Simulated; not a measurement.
## Vibrations at H_F in K2TiF6 (P-3m1)

Which modes are local to H_F in K2TiF6 (P-3m1), and how do they shift with mass?

Main program and level: unnamed code; plane-wave PAW DFT, r2SCAN; finite-displacement force constants among the atoms nearest to a defect, the others at rest.

### 1. The structure

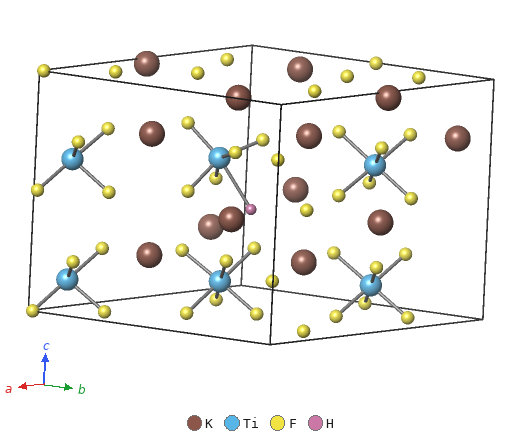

The cell as given, from a free direction (potassium brown, titanium blue, fluorine yellow, hydrogen pink). Bonds to atoms that aren't drawn are left out. Some periodic images of atoms are drawn too.

The cell holds 54 atoms: 12 K, 6 Ti, 35 F and 1 H. Its edges and angles: a = 9.874 Å, b = 9.874 Å, c = 9.207 Å, α = 90.0°, β = 90.0°, γ = 120.0°. It derives from K2TiF6 (space group P-3m1). Nearest the centre at fractional (0.667, 0.491, 0.387): H15 at 0.72 Å, Ti36 at 2.13 Å, F48 at 2.27 Å, F50 at 2.28 Å, F12 at 2.75 Å, F17 at 2.75 Å, F23 at 2.82 Å, F21 at 2.82 Å. The cell carries charge +1.

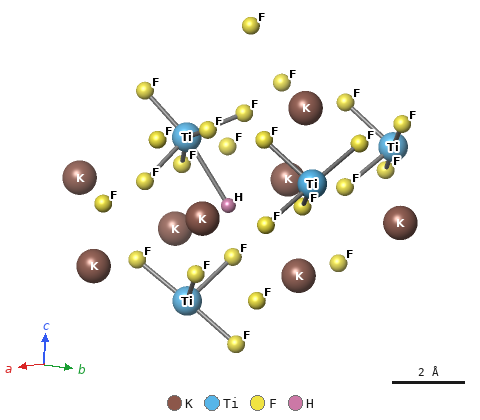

The atoms within 5 Å of the centre.

The cell's shortest repeat is 9.2 Å.

### 2. Vibrational modes, charge +1, moment 1

Displacing only the atoms next to the defect is far cheaper than the whole cell and serves for modes that stay there; each atom costs up to six self-consistent solves.

The 6 atoms nearest to the defect's light atom are displaced in turn, the others stay at rest.

Input file phon.qp1_M1/input.yaml:

```yaml
crystal:
  lattice:
    - [8.55128666, 4.93708766, 0.0]
    - [-8.55128666, 4.93708766, 0.0]
    - [0.0, 0.0, 9.20668918]
  atoms:
    - { symbol: K, position: [0.01594438891, 0.67677980824, 0.34853114139] }
    - { symbol: K, position: [0.31656224883, 0.32711608566, 0.34854885135] }
    - { symbol: K, position: [0.66627521995, -0.01381435921, 0.34219435628] }
    - { symbol: K, position: [0.00046826018, 0.33298245779, 0.1489575686] }
    - { symbol: K, position: [0.33214144551, -0.00117105633, 0.14896236028] }
    - { symbol: K, position: [0.66631235332, 0.67845812675, 0.13272344004] }
    - { symbol: Ti, position: [0.00252498483, 0.00225445161, 0.00013845384] }
    - { symbol: Ti, position: [0.33009471214, 0.66604752473, 0.00014494201] }
    - { symbol: Ti, position: [0.66632849197, 0.33715522831, 0.00503026366] }
    - { symbol: F, position: [0.15676972477, -0.00321376873, 0.38821208856] }
    - { symbol: F, position: [0.49201682559, 0.65796829757, 0.38984222974] }
    - { symbol: F, position: [0.81781182663, 0.32082041541, 0.3942356541] }
    - { symbol: F, position: [-0.00434290511, 0.15066997536, 0.38412009286] }
    - { symbol: F, position: [0.33687558064, 0.82125820535, 0.38412239157] }
    - { symbol: H, position: [0.66603298176, 0.45071275589, 0.32068891256] }
    - { symbol: F, position: [0.175732707, 0.50626886511, 0.38824807631] }
    - { symbol: F, position: [0.51463152006, 0.16913204762, 0.39433558249] }
    - { symbol: F, position: [0.8404912142, 0.83223739047, 0.38983028545] }
    - { symbol: F, position: [0.16003469739, 0.15943655895, 0.1128436028] }
    - { symbol: F, position: [0.48927496584, 0.82424878066, 0.11304426021] }
    - { symbol: F, position: [0.8183572074, 0.49214787069, 0.12727840684] }
    - { symbol: F, position: [0.17265007382, 0.66576954187, 0.11289311813] }
    - { symbol: F, position: [0.51456746613, 0.34029875164, 0.12759796771] }
    - { symbol: F, position: [0.84338656294, 0.00132181394, 0.11305880322] }
    - { symbol: F, position: [0.00097971926, 0.84395087814, 0.11271441159] }
    - { symbol: F, position: [0.33164201711, 0.5092734528, 0.11270218231] }
    - { symbol: F, position: [0.66633318535, 0.17654671843, 0.11187873167] }
    - { symbol: K, position: [0.00096852296, 0.66999348191, 0.85256849749] }
    - { symbol: K, position: [0.3316060836, 0.33534270289, 0.85255137994] }
    - { symbol: K, position: [0.66631766268, -0.00464031983, 0.86298231448] }
    - { symbol: K, position: [0.01432723837, 0.33287892675, 0.65558114508] }
    - { symbol: K, position: [0.3182066575, -0.0151782172, 0.65558605127] }
    - { symbol: K, position: [0.66627784053, 0.67616959717, 0.65857078536] }
    - { symbol: Ti, position: [-0.00251816653, -0.00403807065, 0.50033707834] }
    - { symbol: Ti, position: [0.33505292874, 0.66474331207, 0.50035154359] }
    - { symbol: Ti, position: [0.66624443067, 0.31210992693, 0.51573738536] }
    - { symbol: F, position: [0.15862475451, 0.00174873294, 0.88620966264] }
    - { symbol: F, position: [0.48958632981, 0.66775833945, 0.88764156017] }
    - { symbol: F, position: [0.82642377082, 0.34578055829, 0.89050679544] }
    - { symbol: F, position: [0.00064768151, 0.15973031656, 0.88786146836] }
    - { symbol: F, position: [0.33197550401, 0.8254008522, 0.88787086979] }
    - { symbol: F, position: [0.66622360355, 0.49483607756, 0.89145678117] }
    - { symbol: F, position: [0.17393535935, 0.50944115969, 0.88625223003] }
    - { symbol: F, position: [0.50601014058, 0.18565915296, 0.89069999236] }
    - { symbol: F, position: [0.8430004283, 0.84446519626, 0.88766768664] }
    - { symbol: F, position: [0.15705472657, 0.15605469518, 0.6112109408] }
    - { symbol: F, position: [0.49156101705, 0.82559025318, 0.61170906776] }
    - { symbol: F, position: [0.81502055542, 0.50607297251, 0.58159254645] }
    - { symbol: F, position: [0.17549876424, 0.665283876, 0.61124049052] }
    - { symbol: F, position: [0.51748891732, 0.35733439035, 0.58156611182] }
    - { symbol: F, position: [0.84098640452, 0.00032218958, 0.6117064966] }
    - { symbol: F, position: [-0.00044814504, 0.84240436975, 0.61763421267] }
    - { symbol: F, position: [0.33296627584, 0.50910867713, 0.61765451] }
    - { symbol: F, position: [0.66625222017, 0.17617405717, 0.64231612189] }
  host:
    repeats: [1, 1, 2]
    atoms:
      - { symbol: K, position: [0.0, 0.66666667, 0.70027265] }
      - { symbol: K, position: [0.33333333, 0.33333333, 0.70027265] }
      # ... 25 more atoms of the perfect host
total_charge: 1
basis:
  ecutwfc: 500
  xc_grid: 2
hamiltonian:
  xc: r2scan
kpoints:
  mp_grid: { grid: [1, 1, 1] }
magnetization:
  spin_polarized: true
  initial_magnetization: 1
  spin_locking: { lock_magnetization: hard }
scf:
  occupations: { method: fermi_dirac, width: 0.01 }
  max_iter: 100
output: {}
checkpoint:
  read: "../qp1_M1.relax_smeared.run"
  write: "../phon.qp1_M1.run"
  compress: false
  write_wavefunctions: false
  write_every: 100000
phonons:
  supercell: [1, 1, 1]
  displaced_sites: [11, 14, 16, 20, 22, 35]
```

Command:

```sh
$ dft run input.yaml --threads 4 --pin off --max-ram 7536MiB --backend cpu --events-out ev --progress --plain --runs-dir out
```

Numbers of over 12 decimals in the logs are rounded to 6 here.

What it wrote:

```text
[... repeated set-up lines and file paths are left out, and long positions are rounded to six places ...]
Warning: basis.xc_grid 2: finite-displacement phonons take 5 at the least, and a number is run as typed, so the frequencies can be off [figures from the program's tests cut]
Warning: This run holds its total moment fixed (magnetization.spin_locking.lock_magnetization: hard) and mixes its density by anderson or broyden (scf.mixing.algorithm, typed or taken by auto). [...]
Engine: dft, x86_64-unknown-linux-gnu
Pseudopotentials: kind: paw
Pseudopotential: K, paw, valence charge 9, recommended cutoff 500 eV (meta_gga), K.paw
Pseudopotential: Ti, paw, valence charge 12, recommended cutoff 500 eV (meta_gga), Ti.paw
Pseudopotential: F, paw, valence charge 7, recommended cutoff 500 eV (meta_gga), F.paw
Pseudopotential: H, paw, valence charge 1, recommended cutoff 500 eV (meta_gga), H.paw
Functional definition: r2SCAN
  parameter k0 = 0.174
  parameter k1 = 0.065
  parameter a1 = 4.9479
  exchange = r2scan_x(k0 = k0, k1 = k1, a1 = a1)
  correlation = r2scan_c
Crystal: 54 atoms, lattice volume = 777.384 Å³
Basis set: ecut = 500 eV, 19725 PW (Γ), exchange–correlation on 150×150×144 points (8 copies of the dense FFT grid, shifted against one another)
Bands: 267, of which v1, the nominal top of the filled ones, is band 213 counted from 1 (212 counted from 0)
Symmetry: 1 space group operations
k-points: 1
Non-local potential: K, projectors of the file, l = 0: 3, l = 1: 2, l = 2: 2
Non-local potential: Ti, projectors of the file, l = 0: 3, l = 1: 2, l = 2: 3, l = 3: 1
Non-local potential: F, projectors of the file, l = 0: 2, l = 1: 2, l = 2: 1
Non-local potential: H, projectors of the file, l = 0: 2, l = 1: 1
PAW form: soft (Blöchl's): semilocal exchange-correlation on the pseudo side does not see the compensation charge
PAW frozen core: K, regenerated for the run's functional (the file was generated under x = pbe(κ = 0.804, μ = 0.219515), c = pbe(β = 0.066725))
PAW frozen core: Ti, regenerated for the run's functional (the file was generated under x = pbe(κ = 0.804, μ = 0.219515), c = pbe(β = 0.066725))
PAW frozen core: F, regenerated for the run's functional (the file was generated under x = pbe(κ = 0.804, μ = 0.219515), c = pbe(β = 0.066725))
PAW one-centre angular grid: K, 302 points (default); XC on 160 Gauss nodes
PAW one-centre angular grid: Ti, 590 points (default); XC on 160 Gauss nodes
PAW one-centre angular grid: F, 302 points (default); XC on 160 Gauss nodes
PAW one-centre angular grid: H, 302 points (default); XC on 160 Gauss nodes
Initial density: read from a saved state, or passed on in memory by an earlier SCF of this step, an earlier step, the calling program or the single point that the run made first
Stability of the state it starts from, as read at its close in the collinear treatment: not read, because the mixer in use, unlike msr1, does not test its closes by its own steps (another_mixer); its run was given moments
Starting moments: Σ|m| = 1 μB on 54 of 54 sites; this step starts from the density that it was given
Initial wavefunctions: those read from a saved state, or passed on in memory by an earlier step or the calling program
Functional: x = r2scan, c = r2scan; τ floored in thin density (d = 2e-4 eV/Å³)
iter 1 solved again at ethr=4.05e-12 eV; its pass at ethr=3.10e-3 eV (dr2=1.72e-8 eV) is discarded
SCF iter   1: F=—  HF=-61981.517726 eV  |F-HF|=—  |Δ(HF+E_count)|=         —  Δρ=6.77e-7 (↑6.77e-7 ↓6.53e-7)  dr2=1.72e-8  dr2_τ=1.86e-10  dr2_m=2.84e-11  M=1.000 μB ∫|m|=1.038 μB  β_m=1.20  ethr=4.05e-12  ⟨swp⟩=1.0  Hψ=1490  notcnv=0
preconditioner: auto → Resta (q_TF=auto, 2.467 Å⁻¹)  ε∞=3.4  [insulator: Δε(μ)=4.123 eV  Ē_g=16.862 eV  σ=0.010 eV  W_gap=1.00  n_scr=198 (ndim 8)  ℏωp=25.9 eV  f_vac=0.091  D(μ)=0.00/eV (n_scr^D=0)  ε∞_Penn≈3.4]
[...]
SCF 35 converged in 11 iterations: F = -61981.517689 eV  dr2 = 1.67e-12
[...]
SCF 36 converged in 5 iterations: F = -61981.517692 eV  dr2 = 3.74e-12
[...]
SCF 37 converged in 11 iterations: F = -61981.517703 eV  dr2 = 1.76e-12
[...]
SCF 38 converged in 5 iterations: F = -61981.517705 eV  dr2 = 4.59e-12
SCF converged after 2 iterations
Stability not checked: this state was not tested for a lower state beside it, because the mixer in use, unlike msr1, does not test its closes by its own steps (another_mixer; see scf.mixing.algorithm and scf.lower_state_search)
Magnetization: 1.0000 μB (213.0000 up, 212.0000 down)
Absolute magnetization: 1.0394 μB (∫|ρ↑−ρ↓|, with the PAW one-centre terms)
Spin contamination: 0.0021 ħ² per cell (⟨S²⟩ above its minimum at these occupations)
Per-site moments (μB) at R_I (Å): [(0.000968067, 1.113047), (0.000973634, 1.113010), (4.518262764229647e-5, 1.112040), [... 51 left out ...]
Free energy (F): -61981.517726 eV
Harris-Foulkes:  -61981.517726 eV  (|F-HF|=1.46e-11)
Internal energy: -61981.517726 eV  (E = F + TS)
E sigma→0 (E₀):  -61981.517726 eV
Fermi energy:    3.471722 (↑ 3.927766, ↓ 3.241716) eV
--- Per-component energies (eV) ---
  E_band       = -4394.010278
  E_kinetic    = 11972.667073
  E_local      = -36177.428906  (includes V_loc(G=0)·N_el)
  E_nonlocal   = 2693.841360
  E_hartree    = 13761.545818
  E_xc         = -4959.238083
  E_vxc        = -7133.306209  (∫ρ·V_xc dr)
  E_paw        = -22872.506093  (= ΣΔE_a)
  E_vpaw       = -3766.061352  (= ΣTr[D̂ρ^β])
  E_aug_tail   = 0.036110  (compensation charges beyond the density's cutoff)
  E_vtau       = 493.150036  (kinetic-family band-sum trace: ∫τ·v_τ [+ j·A + Jᵃ·Aᵃ] dr)
  E_ewald      = -26395.461338
  E_core_change = -4.973667  (= ΣΔE_core)
  E_smearing   = -0.000000  (= −TS)
  E_closure    = 0.000000  (closes the sum)
  E_deformation_potential = 13.277136  (in the stress; not in F)
  Σ components = -61981.517726   (vs F -61981.517726, Δ=0.00e0)
--- Forces (eV/Å), atoms counted from 1 ---
  atom   1  K     -0.00004483     0.00035824     0.00021486
  atom   2  K     -0.00008885    -0.00021341     0.00016597
  [... 8 atoms left out ...]
  atom  11  F     -0.00006866     0.00027965    -0.00032343
  atom  12  F      0.00087426     0.00005236    -0.00019646
  [... 2 atoms left out ...]
  atom  15  H      0.00166792    -0.00085612     0.00015465
  [... 1 atom left out ...]
  atom  17  F      0.00021657    -0.00054746    -0.00048838
  atom  18  F     -0.00001639     0.00003620    -0.00017812
  [... 2 atoms left out ...]
  atom  21  F      0.00084817    -0.00066766    -0.00030217
  [... 1 atom left out ...]
  atom  23  F      0.00078894    -0.00055667    -0.00103973
  [... 12 atoms left out ...]
  atom  36  Ti    -0.00297007     0.00134697    -0.00162860
  [... 11 atoms left out ...]
  atom  48  F      0.00029889     0.00033299    -0.00001860
  [... 1 atom left out ...]
  atom  50  F      0.00007709    -0.00040915     0.00003975
  [... 4 atoms left out ...]
  max |Σ_I F_I| component: 2.46e-3 eV/Å
--- Band table (eV) ---
  k-point 0 ↑: bands = ["-56.7494", "-56.2421", "-56.0664", "-56.0661", [... 259 left out ...] "13.5677", "13.6364", "13.6429", "13.6670"]
  k-point 0 ↓: bands = ["-56.7302", "-56.2369", "-56.0663", "-56.0660", [... 259 left out ...] "13.5752", "13.6382", "13.6538", "13.6697"]
--- Phonons: 36 displaced members + reference (amplitude 0.0025 Å, Σ member SCF iterations 277) ---
  symmetry images taken by strict's conditions (phonons.symmetry_images: auto; settled by no image being taken that strict refuses)
  force constants formed among 6 of 54 sites (F 11, H 14, F 16, F 20, F 22, Ti 35); the other 48 at rest. The modes move the named sites alone.
  the frequencies, the zero-point energy and the sums are of the block with the acoustic sum rule laid on its rows. Row sums over every site: 5.6e-2 eV/Å² at the most
  transpose residual: 2.6e-4 eV/Å²
  largest component of a force at the reference: 3.0e-3 eV/Å on a named site, 2.0e-3 eV/Å on a site at rest
  frequencies among the named sites at Γ of the cell (cm⁻¹): 120.32 140.29 153.35 160.30 183.56 212.15 242.69 250.22 300.55 317.22 330.92 352.99 454.22 465.19 498.73 613.63 630.77 705.95
  unstable modes among the named sites: 0
  frequencies as built, with no sum rule (cm⁻¹): 120.13 140.88 153.28 160.42 184.10 212.59 242.99 250.32 300.66 317.00 331.19 353.10 454.23 465.07 498.68 613.51 630.74 705.97
  zero-point energy: 0.380201 eV/cell   skipped modes (ω ≤ 0): 0
  not written: the harmonic force-constant file, the file of eigenvectors (these modes' are written with the force constants), the density of states and the dispersion, which are of every site
```

Run time: 9.1 min. Hardware: 4 threads of Intel Xeon Platinum 8259CL at 2.50GHz (Skylake/Cascade Lake), shared host; peak memory 2.4 GiB; 35 min of CPU time.

In the SCF lines HF is the Harris–Foulkes energy and dr2 the Hartree energy of the density residual, in eV; the loop may stop once dr2 is under the threshold and the program's other checks hold. Hψ counts applications of the Hamiltonian.

Frequencies (cm⁻¹): 120, 140, 153, 160, 184, 212, 243, 250, 301, 317, 331, 353, 454, 465, 499, 614, 631, 706.

The highest modes, neighbours within 0.3 cm⁻¹ together, with the atoms that hold the largest share of the mass-weighted motion:

```
mode (cm⁻¹)  modes     mostly on  share
        706      1           H15   0.91
        631      1     2 F atoms   0.64
        614      1  Ti36 and 2 F   0.99
        499      1     2 F atoms   0.93
        465      1          Ti36   0.82
        454      1     2 F atoms   0.87
        353      1           H15   0.67
        331      1           H15   0.75
        317      1          Ti36   0.47
        301      1          Ti36   0.42
        250      1     4 F atoms   0.93
        243      1     4 F atoms   0.91
```

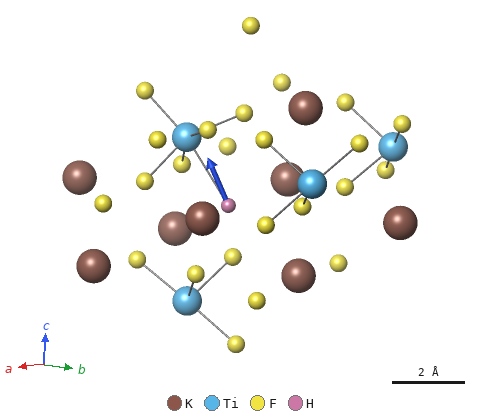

Displacements in the mode at 706 cm⁻¹; arrows are exaggerated.

The same force constants with one atom's mass changed (harmonic; one of equivalent atoms and modes; a selection: the three modes with most weight on each atom were tried, and rows pass where the shift fits the atom's share). 0.113 u is the muon, whose zero-point motion makes the harmonic value poor.

```
atom  mass (u)  new mass (u)  mode (cm⁻¹)  with the new mass (cm⁻¹)  old over new
 H15     1.008         0.113          706                      2082         0.339
 H15     1.008         2.014          706                       502         1.406
```

### 3. Results

| Property | Result |
| --- | --- |
| atoms displaced | 6 |
| highest modes | 706, 631, 614, 499 cm⁻¹ |
| highest mode lies on | H15, share 0.91 |

In words: The highest mode among the displaced atoms lies at 706 cm⁻¹, with a share of 0.91 on H15. More than 3 % above the host's highest zone-centre mode (662 cm⁻¹, from a linear-response run of the host's unit cell, which may be at another functional or a lower cutoff, so it is good to some per cent) lie 706 cm⁻¹ (H15). A mode above the host's spectrum can't spread into the crystal, and holding atoms can only lower the highest mode, so that one is local unless the host has higher modes off the zone centre. In the relaxed cell the nearest neighbours of H15 are F23 at 2.23 Å, F21 at 2.23 Å and Ti36 at 2.26 Å. Deuterium moves the 706 cm⁻¹ mode to 502 cm⁻¹, a ratio of 1.406 against √2 = 1.414 for a hydrogen on a fixed wall. The deuterium mode falls into the host's spectrum, where it can mix. Limits: harmonic modes at zero temperature, the far atoms held, one cell of 54 atoms sampled at the zone centre, and r2SCAN's own bond lengths, which move frequencies by a few per cent. The run warns that the grid of the exchange–correlation energy is coarse for finite displacements.

[Logs are printed without paths, hosts, clocks, repeated set-up lines and the standing remarks that a program may print on its own settings, such as how far it seeks lower states.]

[Hosts, paths, dates, database ids (printed as entryN), source tags and the programs' standing remarks are cut or masked in the printed files.]

[For some hosts the program warned that the k-mesh of the response run may be too coarse for force constants and the static dielectric constant; such warnings are not shown here.]
